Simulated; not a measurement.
## What CsPbCl3 (Pm-3m) distorts into

Wanted: the energy along a soft mode of CsPbCl3 (Pm-3m) and the structure at the end.

Calculated with an electronic-structure code; DFT PBEsol, scalar-relativistic, plane waves, PAW; PAW set soft_1.

## Step 1: Starting point

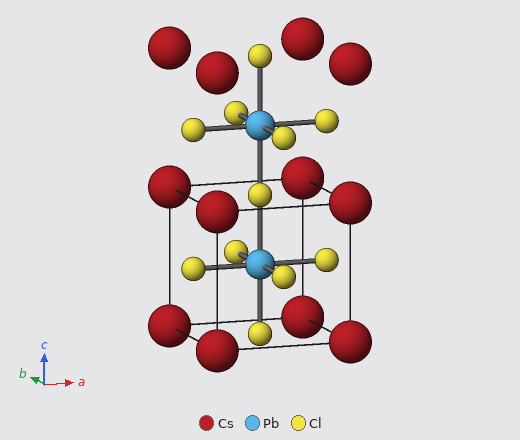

Start, viewed slightly off an axis; caesium red, lead blue, chlorine yellow. 1×1×2 cells are drawn. Some periodic images of atoms are drawn too.

## Step 2: The dispersion

The cell comes from relaxations at this level that are not shown. Stability and thermal properties need the whole zone. Linear response on a 2×2×2 q mesh gives force constants as far as a supercell of that size would, and the tensors from the zone-centre run are typed in so that the long-range dipole term is interpolated apart.

Contents of input.yaml:

```yaml
crystal:
  lattice:
    - [5.6186639858, 0.0, 0.0]
    - [0.0, 5.6186639858, 0.0]
    - [0.0, 0.0, 5.6186639858]
  atoms:
    - { symbol: Cs, position: [0.0, 0.0, 0.0] }
    - { symbol: Pb, position: [0.5, 0.5, 0.5] }
    - { symbol: Cl, position: [0.5, 0.5, 0.0] }
    - { symbol: Cl, position: [0.0, 0.5, 0.5] }
    - { symbol: Cl, position: [0.5, 0.0, 0.5] }
kpoints:
  mp_grid: { grid: [8, 8, 8] }
hamiltonian:
  xc: pbesol
  pseudopotentials: { kind: paw, paw: { folder: soft_1 }, xc_functional: pbe }
scf:
  occupations: { method: fixed }
output:
  eigenvalues: true
phonons:
  method: dfpt
  qmesh: [2, 2, 2]
  temperatures: { t_max: 1000, t_step: 50 }
  qpath:
    path:
      - [[0.0, 0.0, 0.0], [0.0, 0.5, 0.0], [0.5, 0.5, 0.0], [0.0, 0.0, 0.0], [0.5, 0.5, 0.5], [0.0, 0.5, 0.0]]
      - [[0.5, 0.5, 0.5], [0.5, 0.5, 0.0]]
    npoints: 10
  non_analytic_term:
    high_frequency_dielectric_tensor: [[4.0422, 0.0, 0.0], [0.0, 4.0422, 0.0], [0.0, 0.0, 4.0422]]
    born_effective_charges:
      - { species: Cs, tensor: [[1.3223, 0.0, 0.0], [0.0, 1.3223, 0.0], [0.0, 0.0, 1.3223]] }
      - { species: Pb, tensor: [[3.9503, 0.0, 0.0], [0.0, 3.9503, 0.0], [0.0, 0.0, 3.9503]] }
      - { species: Cl, tensor: [[-0.724, 0.0, 0.0], [0.0, -0.724, 0.0], [0.0, 0.0, -3.8247]] }
      - { species: Cl, tensor: [[-3.8247, 0.0, 0.0], [0.0, -0.724, 0.0], [0.0, 0.0, -0.724]] }
      - { species: Cl, tensor: [[-0.724, 0.0, 0.0], [0.0, -3.8247, 0.0], [0.0, 0.0, -0.724]] }
    source: "zone-centre run at this cell"
```

Launch:

```console
dft run input.yaml --threads 4 --pin off --max-ram 10240MiB --backend cpu --events-out ev --progress --plain --runs-dir out
```

Numbers of over 12 decimals in the logs are rounded to 6 here.

The log of the run:

```text
Engine: dft, aarch64-unknown-linux-gnu
Pseudopotentials: kind: paw
Pseudopotential: Cs, paw, valence charge 9, recommended cutoff 420 eV (normal), soft_1/Cs.paw
Pseudopotential: Pb, paw, valence charge 14, recommended cutoff 420 eV (normal), soft_1/Pb.paw
Pseudopotential: Cl, paw, valence charge 7, recommended cutoff 420 eV (normal), soft_1/Cl.paw
Functional definition: PBEsol
  exchange = pbesol_x
  correlation = pbesol_c
Crystal: 5 atoms, lattice volume = 177.378 Å³
Basis set: ecut = 420 eV, 3431 PW (Γ), exchange–correlation on 80×80×80 points (8 copies of the dense FFT grid, shifted against one another)
Bands: 27, of which v1, the nominal top of the filled ones, is band 22 counted from 1 (21 counted from 0)
Symmetry: 48 space group operations
k-points: 35 of 512
Non-local potential: Cs, projectors of the file, l = 0: 3, l = 1: 2, l = 2: 2, l = 3: 2
Non-local potential: Pb, projectors of the file, l = 0: 2, l = 1: 2, l = 2: 2, l = 3: 1
Non-local potential: Cl, projectors of the file, l = 0: 2, l = 1: 2, l = 2: 1
PAW form: soft (Blöchl's): semilocal exchange-correlation on the pseudo side does not see the compensation charge
PAW frozen core: Cs, regenerated for the run's functional, and the local potential with it (the file was generated under x = pbe(κ = 0.804, μ = 0.219515), c = pbe(β = 0.066725))
PAW frozen core: Pb, regenerated for the run's functional, and the local potential with it (the file was generated under x = pbe(κ = 0.804, μ = 0.219515), c = pbe(β = 0.066725))
PAW frozen core: Cl, regenerated for the run's functional, and the local potential with it (the file was generated under x = pbe(κ = 0.804, μ = 0.219515), c = pbe(β = 0.066725))
PAW one-centre angular grid: Cs, 194 points (default); XC on 64 Gauss nodes
PAW one-centre angular grid: Pb, 590 points (default); XC on 64 Gauss nodes
PAW one-centre angular grid: Cl, 110 points (default); XC on 64 Gauss nodes
Initial density: superposition of atomic densities (chi_scale 0.1, normalization cell, long waves kept (reshape's long-wave potential 0.01 eV rms))
Initial wavefunctions: pseudopotential atomic-orbital guess
Functional: x = pbesol(κ = 0.804, μ = 0.123457), c = pbesol(β = 0.046)
SCF iter   1: F=—  HF=-20534.057203 eV  |F-HF|=—  |Δ(HF+E_count)|=         —  Δρ=2.39e-2  dr2=2.20e0  ethr=3.10e-3  ⟨swp⟩=5.0  Hψ=3979  notcnv=0  defer=61
preconditioner: auto → Resta (q_TF=auto, 2.163 Å⁻¹)  ε∞=3.0  [insulator: Δε(μ)=1.496 eV  Ē_g=12.630 eV  n_scr=26 (ndim 8)  ℏωp=18.1 eV  f_vac=0.014  ε∞_Penn≈3.0]
SCF iter   2: F=—  HF=-20533.316899 eV  |F-HF|=—  |Δ(HF+E_count)|=   7.40e-1  Δρ=1.08e-2  dr2=6.67e-1  ethr=3.10e-3  ⟨swp⟩=3.6  Hψ=2168  notcnv=0  defer=73
SCF iter   3: F=—  HF=-20532.999054 eV  |F-HF|=—  |Δ(HF+E_count)|=   3.18e-1  Δρ=3.19e-3  dr2=5.25e-2  ethr=1.52e-3  ⟨swp⟩=3.7  Hψ=2169  notcnv=0  defer=94
SCF iter   4: F=—  HF=-20532.980824 eV  |F-HF|=—  |Δ(HF+E_count)|=   1.82e-2  Δρ=1.16e-3  dr2=3.28e-3  ethr=1.19e-4  ⟨swp⟩=3.1  Hψ=1789  notcnv=0  defer=97
SCF iter   5: F=—  HF=-20532.982001 eV  |F-HF|=—  |Δ(HF+E_count)|=   1.18e-3  Δρ=1.95e-4  dr2=7.19e-5  ethr=7.47e-6  ⟨swp⟩=2.9  Hψ=1549  notcnv=0  defer=102
SCF iter   6: F=—  HF=-20532.982109 eV  |F-HF|=—  |Δ(HF+E_count)|=   1.08e-4  Δρ=2.57e-5  dr2=1.24e-6  ethr=1.63e-7  ⟨swp⟩=2.0  Hψ=1701  notcnv=0  defer=102
SCF iter   7: F=—  HF=-20532.982114 eV  |F-HF|=—  |Δ(HF+E_count)|=   4.79e-6  Δρ=7.02e-6  dr2=6.36e-8  ethr=2.81e-9  ⟨swp⟩=2.0  Hψ=1676  notcnv=0  defer=94
SCF iter   8: F=—  HF=-20532.982114 eV  |F-HF|=—  |Δ(HF+E_count)|=   3.22e-8  Δρ=1.34e-6  dr2=2.83e-9  ethr=1.44e-10  ⟨swp⟩=2.0  Hψ=1645  notcnv=0  defer=94
SCF iter   9: F=—  HF=-20532.982114 eV  |F-HF|=—  |Δ(HF+E_count)|=   2.23e-9  Δρ=2.31e-7  dr2=9.78e-11  ethr=6.44e-12  ⟨swp⟩=2.0  Hψ=1645  notcnv=0  defer=94
SCF iter  10: F=-20532.982114 eV  HF=-20532.982114 eV  |F-HF|=2.18e-11  |Δ(HF+E_count)|=  2.15e-10  Δρ=4.11e-8  dr2=5.09e-12  ethr=1.00e-12  ⟨swp⟩=16.3  Hψ=7225  notcnv=0
SCF 1 converged in 10 iterations: F = -20532.982114 eV  dr2 = 5.09e-12
  greatest PAW one-centre occupation: 0.982 electrons in one spin orbital (limit 2), on the Pb atom at site 1 (counted from 0), in its partial waves of l = 2
NSCF: frozen V_eff on 35 k-points
NSCF: frozen V_eff on 125 k-points
DFPT response loops at q = (0, 0, 0) (fractional): preconditioner auto → Resta (q_TF=auto, 2.163 Å⁻¹)  ε∞=5.7 (no band partly filled); β = 1.00, the filter's whole step (`scf.mixing.beta` (0.50) is not read by the response loops at its default; to damp them type it under 1.00, their step now; it binds the ground state too); Broyden in place of MSR1
NSCF: frozen V_eff on 250 k-points
DFPT response loops at q = (0, 0, -0.5) (fractional): mixed as the last ones told, above
NSCF: frozen V_eff on 250 k-points
DFPT response loops at q = (0, -0.5, -0.5) (fractional): mixed as the last ones told, above
NSCF: frozen V_eff on 250 k-points
DFPT response loops at q = (-0.5, -0.5, -0.5) (fractional): mixed as the last ones told, above
SCF converged after 10 iterations
Free energy (F): -20532.982114 eV
Harris-Foulkes:  -20532.982114 eV  (|F-HF|=2.18e-11)
Internal energy: -20532.982114 eV  (E = F + TS)
E sigma→0 (E₀):  -20532.982114 eV
Fermi energy:    3.940031 eV
--- Per-component energies (eV) ---
  E_band       = -238.666030
  E_kinetic    = 892.666674
  E_local      = -2617.065289  (includes V_loc(G=0)·N_el)
  E_nonlocal   = 426.043212
  E_hartree    = 983.312846
  E_xc         = -702.547704
  E_vxc        = -624.674680  (∫ρ·V_xc dr)
  E_paw        = -17141.422897  (= ΣΔE_a)
  E_vpaw       = -282.261933  (= ΣTr[D̂ρ^β])
  E_aug_tail   = 0.000328  (compensation charges beyond the density's cutoff)
  E_ewald      = -2374.410915
  E_core_change = 0.441631  (= ΣΔE_core)
  E_smearing   = -0.000000  (= −TS)
  E_closure    = -0.000000  (closes the sum)
  Σ components = -20532.982114   (vs F -20532.982114, Δ=0.00e0)
--- Band table (eV; the first three rows and the last of 35) ---
  k-point 0: bands = [... 18 lower, 1.3639, 1.4693, 1.4693, 1.4693, 7.1920, 8.2004, 8.2004, 9.0863, ... 1 higher]
  k-point 1: bands = [... 18 lower, 1.3491, 1.4532, 1.4532, 1.4672, 7.3422, 8.3044, 8.3127, 9.1335, ... 1 higher]
  k-point 2: bands = [... 18 lower, 1.3131, 1.4144, 1.4144, 1.5540, 7.6987, 8.5055, 8.6085, 8.7305, ... 1 higher]
  k-point 34: bands = [... 18 lower, 1.7941, 1.7941, 1.7941, 3.9400, 5.7837, 5.7837, 5.7837, 8.9584, ... 1 higher]
--- Phonons (Γ-DFPT): 4 representative perturbations + reference (Σ response iterations 14) ---
  ASR residual: 1.105e-4 → 0.000e0 eV/Å²; symmetrization residual: 3.434e-5 eV/Å²
  ASR residual per site (eV/Å²): 1.32e-5 2.26e-5 1.11e-4 1.11e-4 1.11e-4
  Γ frequencies (cm⁻¹): -21.58 -21.58 -21.58 0.00 0.00 0.00 20.40 20.40 20.40 51.83 51.83 51.83 136.03 136.03 136.03
--- Phonons (arbitrary-q DFPT): 4 irreducible q on the 2×2×2 mesh ---
  q = [0.0000, 0.0000, 0.0000] (star 1, of the zone-centre solve; hermiticity 2.80e-5, symmetrization 8.85e-12): -21.58 -21.58 -21.58 -0.00 -0.00 0.00 20.40 20.40 20.40 51.83 51.83 51.83 136.03 136.03 136.03
  q = [0.0000, 0.0000, -0.5000] (star 3, 9 solved perturbations in 975 linear systems a pass and spin channel, the states on 125 of 512 k-point pairs; hermiticity 5.40e-6, symmetrization 3.35e-12): -13.36 -13.36 10.54 10.54 35.26 38.59 42.97 42.97 43.88 43.88 52.08 110.89 136.23 136.23 247.99
  q = [0.0000, -0.5000, -0.5000] (star 3, 9 solved perturbations in 975 linear systems a pass and spin channel, the states on 125 of 512 k-point pairs; hermiticity 6.12e-6, symmetrization 4.21e-13): -47.48 -20.61 -20.61 7.79 34.70 41.37 41.37 45.26 45.26 87.55 102.60 102.60 136.32 220.69 256.76
  q = [-0.5000, -0.5000, -0.5000] (star 1, 4 solved perturbations in 350 linear systems a pass and spin channel, the states on 125 of 512 k-point pairs; hermiticity 7.18e-7, symmetrization 9.74e-12): -47.93 -47.93 -47.93 -11.77 -11.77 -11.77 80.88 80.88 80.88 98.46 98.46 98.46 220.41 220.41 262.75
  sum rule: each row above includes the acoustic sum rule's correction from the zone centre's row sums; it moved no ω² by more than (0.92 cm⁻¹)²
  mesh force constants: q→R imaginary residual 6.58e-18; ASR residual 1.105e-4 → 0.000e0 eV/Å²; symmetrization residual 6.217e-15 eV/Å²
  interpolated dispersion: 63 rows × 15 modes
  density of states and harmonic sums: on the 12×12×12 q-mesh, interpolated from the force constants of a 2×2×2 supercell (with the dipole–dipole term of supplied tensors)
  largest difference from the sums on the solved wave vectors: F 4.76e-2 eV, S 5.10e-5 and C_V 1.74e-5 eV/K
  zero-point energy: 0.064367 eV/cell   skipped modes (ω ≤ 0): 291, of them read as no rigid motion or as one in doubt: 288 (3.414e0 modes/cell left out, lowest -47.93 cm⁻¹)   left out of the sums: 2.28e-1 of the cell's modes: C_V's classical limit lies that fraction below 3 k_B per atom; for a crystal, a wire or a layer, F and S can be off by more, and a phonons.interpolated_qmesh denser along its periods is the remedy for the sampling
```

It took 6.3 min on 4 threads of Arm Neoverse V1, shared host; peak memory 1.8 GiB; 25 min of CPU time.

Reading the cycles: dr2 is the Hartree energy of the density residual (eV), the measure of convergence; HF is the Harris–Foulkes estimate of the energy, which meets the free energy F at convergence.

Numbers from this step:

* gap on the k-mesh: 1.844 eV
* volume per atom: 35.48 Å³
* sum-rule residual before enforcement: 1.11e-4 eV/Å²
* lowest frequency on the path: -47.93 cm⁻¹
* point group: m-3m
* highest frequency on the path or at a solved wavevector: 262.8 cm⁻¹
* highest optical mode at the zone centre (no LO-TO term): 136.0 cm⁻¹
* lowest optical zone-centre mode: -21.58 cm⁻¹
* lowest mode on the q mesh (acoustic modes at Γ apart): -47.93 cm⁻¹

Frequencies (cm⁻¹) solved at each irreducible wavevector; negative means imaginary. Frequencies by wavevector, by row:

| q in reciprocal lattice units | star | mode 1 | mode 2 | mode 3 | mode 4 | mode 13 | mode 14 | mode 15 |
| --- | --- | --- | --- | --- | --- | --- | --- | --- |
| 0 0 0 | 1 | -21.6 | -21.6 | -21.6 | 0 | 136 | 136 | 136 |
| 0 0 -0.5 | 3 | -13.4 | -13.4 | 10.5 | 10.5 | 136.2 | 136.2 | 248 |
| 0 -0.5 -0.5 | 3 | -47.5 | -20.6 | -20.6 | 7.8 | 136.3 | 220.7 | 256.8 |
| -0.5 -0.5 -0.5 | 1 | -47.9 | -47.9 | -47.9 | -11.8 | 220.4 | 220.4 | 262.8 |

Interpolated from a 2×2×2 q mesh, with the LO-TO term (at Γ the limit along the path; where Γ stands inside the path, tables give the limit on arrival). Phonon branches along the path, in cm⁻¹:

```
    point  branch 1  branch 2  branch 3  branch 4  branch 12  branch 13  branch 14  branch 15
        Γ       -22       -22         0         0         56        136        136        232
        X       -13       -13        10        10        111        136        136        248
        M       -48       -21       -21         8        103        136        221        257
        Γ       -22       -22         0         0         56        136        136        232
        R       -48       -48       -48       -12         98        220        220        263
        X       -13       -13        10        10        111        136        136        248
jump to R       -48       -48       -48       -12         98        220        220        263
        M       -48       -21       -21         8        103        136        221        257
```

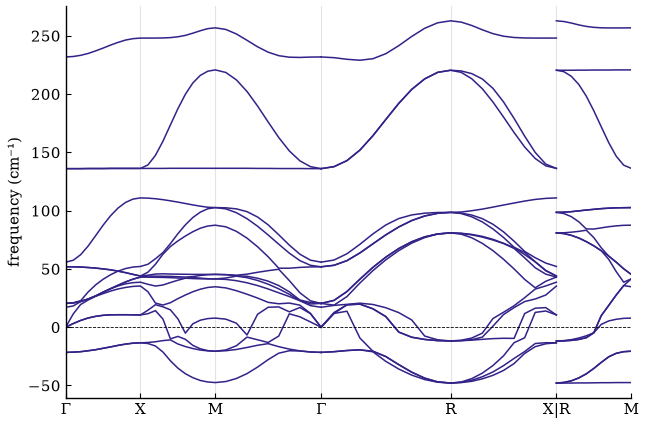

Phonon branches along the path.

Symmetry leaves 4 wavevectors to solve. The lowest mode among them, the acoustic zeros apart, lies at q = (-0.5, -0.5, -0.5) and is imaginary, 47.9i cm⁻¹, so the energy falls along it.

## Step 3: The mode frozen in, largest atomic shift 0 Å

The mode followed lies at q = (0, -0.5, -0.5) with frequency 47.5i cm⁻¹, one of the unstable modes though not the softest. At small amplitude the distorted cell has space group no. 127 by a symmetry search on the positions. The undistorted cell that holds it gives the zero of energy on the same k mesh.

System of this step: CsPbCl3. Symmetry: Pm-3m, No. 221, cubic system. The conventional cell has a = 5.619 Å, b = 5.619 Å, c = 5.619 Å, α = 90.00°, β = 90.00°, γ = 90.00°. Cs has 12 Cl at 3.97 Å nearest. Pb has 6 Cl at 2.81 Å nearest. Nearest to Cl lie 2 Pb at 2.81 Å and 4 Cs at 3.97 Å. Cl has 2 Pb at 2.81 Å and 4 Cs at 3.97 Å nearest. Farther neighbours and most contacts between anions are not listed.

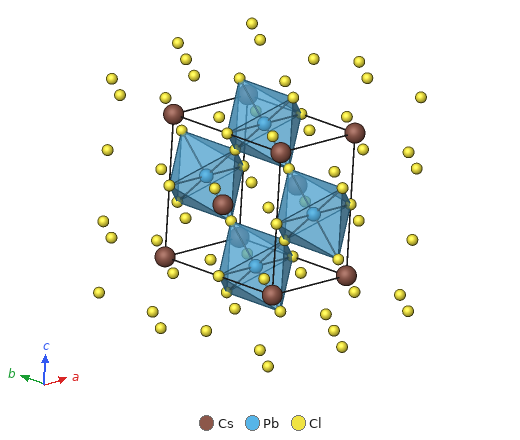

The cell of this step (caesium brown, lead blue, chlorine yellow). Some periodic images of atoms are drawn too.

Contents of input.yaml:

```yaml
crystal:
  lattice:
    - [-5.6186639858, 0.0, 0.0]
    - [0.0, -5.6186639858, -5.6186639858]
    - [0.0, -5.6186639858, 5.6186639858]
  atoms:
    - { symbol: Cs, position: [0.0, 0.5, 0.5] }
    - { symbol: Cs, position: [0.0, 0.0, 0.0] }
    - { symbol: Pb, position: [0.5, 0.0, 0.5] }
    - { symbol: Pb, position: [0.5, 0.5, 0.0] }
    - { symbol: Cl, position: [0.5, 0.25, 0.25] }
    - { symbol: Cl, position: [0.5, 0.75, 0.75] }
    - { symbol: Cl, position: [0.0, 0.0, 0.5] }
    - { symbol: Cl, position: [0.0, 0.5, 0.0] }
    - { symbol: Cl, position: [0.5, 0.25, 0.75] }
    - { symbol: Cl, position: [0.5, 0.75, 0.25] }
kpoints:
  mp_grid: { grid: [6, 6, 6] }
hamiltonian:
  xc: pbesol
  pseudopotentials: { kind: paw, paw: { folder: soft_1 }, xc_functional: pbe }
scf:
  occupations: { method: gaussian, width: 0.02 }
output:
  forces: true
  stress: true
  eigenvalues: true
```

The log of the run:

```text
[...]
Crystal: 10 atoms, lattice volume = 354.756 Å³
Basis set: ecut = 420 eV, 6899 PW (Γ), exchange–correlation on 80×108×108 points (8 copies of the dense FFT grid, shifted against one another)
Bands: 54, of which v1, the nominal top of the filled ones, is band 44 counted from 1 (43 counted from 0)
Symmetry: 32 space group operations
[...]
k-points: 40 of 216
[...]
k-point 0: bands = [... 40 lower, 1.4695, 1.4695, 1.7838, 3.1340, 6.3763, 6.3763, 7.1920, 8.2004, ... 4 higher]
  k-point 1: bands = [... 40 lower, 1.4542, 1.4760, 1.7437, 2.8568, 6.6252, 6.6841, 7.3258, 8.2952, ... 4 higher]
  k-point 2: bands = [... 40 lower, 1.4720, 1.5074, 1.6600, 2.2644, 7.2704, 7.3631, 7.6716, 8.5160, ... 4 higher]
  k-point 39: bands = [... 40 lower, 1.7843, 1.7843, 3.1345, 3.1345, 6.3763, 6.3763, 6.3764, 6.3764, ... 4 higher]
[key lines of the parts left out:]
SCF converged after 8 iterations
Free energy (F): -41065.963339 eV
Fermi energy:    4.861734 eV
P = ⅓ Tr σ = -0.0063 GPa (-0.063 kbar)
```

The job ended after 16 s (4 threads; peak memory 1.1 GiB).

Numbers from this step:

```yaml
pressure: -0.006338 GPa
energy_from_the_undistorted_cell: 0 meV/atom
```

At this level the gap is 1.84 eV on the k-mesh of the self-consistent run, which can miss the band edges.

## Step 4: The mode frozen in, largest atomic shift 0.6 Å

The atoms are moved along the unstable eigenvector, the largest shift by 0.6 Å, with the cell fixed.

input.yaml, the sections that differ from step 3:

```yaml
crystal:
  lattice:
    - [-5.6186639858, 0.0, 0.0]
    - [0.0, -5.6186639858, -5.6186639858]
    - [0.0, -5.6186639858, 5.6186639858]
  atoms:
    - { symbol: Cs, position: [0.0, 0.5, 0.5] }
    - { symbol: Cs, position: [0.0, 0.0, 0.0] }
    - { symbol: Pb, position: [0.5, 0.0, 0.5] }
    - { symbol: Pb, position: [0.5, 0.5, 0.0] }
    - { symbol: Cl, position: [0.5, 0.3033934759, 0.3033934759] }
    - { symbol: Cl, position: [0.5, 0.6966065241, 0.6966065241] }
    - { symbol: Cl, position: [0.0, 0.0, 0.5] }
    - { symbol: Cl, position: [0.0, 0.5, 0.0] }
    - { symbol: Cl, position: [0.5, 0.1966065241, 0.8033934759] }
    - { symbol: Cl, position: [0.5, 0.8033934759, 0.1966065241] }
# kpoints, hamiltonian, scf, output: as in step 3
```

The log of the run:

```text
[...]
Crystal: 10 atoms, lattice volume = 354.756 Å³
Basis set: ecut = 420 eV, 6899 PW (Γ), exchange–correlation on 80×108×108 points (8 copies of the dense FFT grid, shifted against one another)
Bands: 54, of which v1, the nominal top of the filled ones, is band 44 counted from 1 (43 counted from 0)
Symmetry: 16 space group operations
[...]
k-points: 40 of 216
[...]
k-point 0: bands = [... 40 lower, 1.5140, 1.5140, 1.6454, 2.7293, 6.2923, 6.2923, 7.3506, 8.2506, ... 4 higher]
  k-point 1: bands = [... 40 lower, 1.4610, 1.5143, 1.6869, 2.5321, 6.4635, 6.5284, 7.4920, 8.3449, ... 4 higher]
  k-point 2: bands = [... 40 lower, 1.4236, 1.5068, 1.7133, 2.1090, 6.9339, 7.0860, 7.8237, 8.3343, ... 4 higher]
  k-point 39: bands = [... 40 lower, 1.6660, 1.6660, 2.8512, 2.8512, 6.1432, 6.1432, 6.2232, 6.2232, ... 4 higher]
[key lines of the parts left out:]
SCF converged after 8 iterations
Free energy (F): -41066.062164 eV
Fermi energy:    4.617813 eV
P = ⅓ Tr σ = -0.4822 GPa (-4.822 kbar)
```

Elapsed: 15 s, on 4 threads; peak memory 1.1 GiB.

This step gave:

```yaml
pressure: -0.4822 GPa
gap_on_the_k_mesh: 2.181 eV
energy_from_the_undistorted_cell: -9.883 meV/atom
```

The energy, extrapolated to zero smearing, is -9.88 meV/atom against the undistorted cell.

The run ends at a pressure of -0.48 GPa, with forces up to 0.0052 eV/Å.

## Step 5: Energy along the mode, all amplitudes (two of the runs are shown above)

An imaginary frequency means negative curvature, so the energy should fall and then rise again as anharmonic terms take over.

Numbers from this step:

| Quantity | Value |
| --- | --- |
| depth at the lowest point sampled | 9.883 meV/atom |
| largest atomic shift at that point | 0.6 Å |

Table of energy from the parent by largest atomic shift:

| largest atomic shift (Å) | energy from the parent (meV/atom) |
| --- | --- |
| 0.000 | 0 |
| 0.040 | -0.094 |
| 0.080 | -0.372 |
| 0.140 | -1.11 |
| 0.220 | -2.62 |
| 0.320 | -5.05 |
| 0.450 | -8.22 |
| 0.600 | -9.88 |

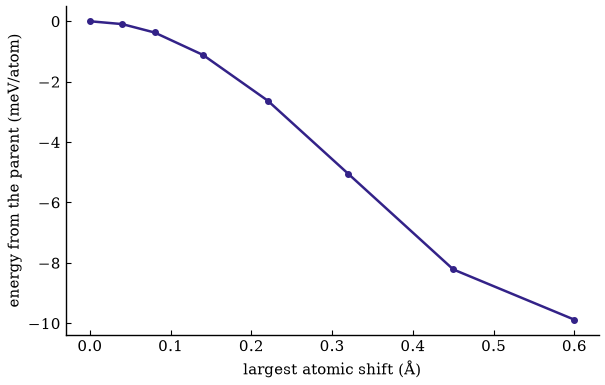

Energy from the parent against largest atomic shift.

Displacement at unit largest shift by atom:

```csv
atom,x (Å),y (Å),z (Å),size
Cs1,0.00,0.00,0.00,0.00
Cs2,0.00,0.00,0.00,0.00
Pb3,0.00,0.00,0.00,0.00
Pb4,0.00,0.00,0.00,0.00
Cl5,0.00,-1.00,0.00,1.00
Cl6,0.00,1.00,0.00,1.00
Cl7,0.00,0.00,0.00,0.00
Cl8,0.00,0.00,0.00,0.00
Cl9,0.00,0.00,1.00,1.00
Cl10,0.00,0.00,-1.00,1.00
```

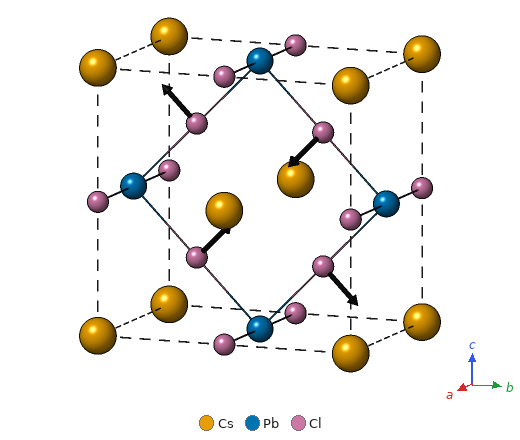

Displacement at unit largest shift as arrows, the longest 1 Å. Some periodic images of atoms are drawn too.

The lowest of the steps tried is the last one, at 0.6 Å, 9.88 meV/atom below the parent; the bottom of the well need not coincide with a step.

[end of part 1 of 2]

[Logs are printed without paths, hosts, clocks, repeated set-up lines and the standing remarks that a program may print on its own settings, such as how far it seeks lower states.]

[Hosts, paths, dates, database ids (printed as entryN), source tags and the programs' standing remarks are cut or masked in the printed files.]
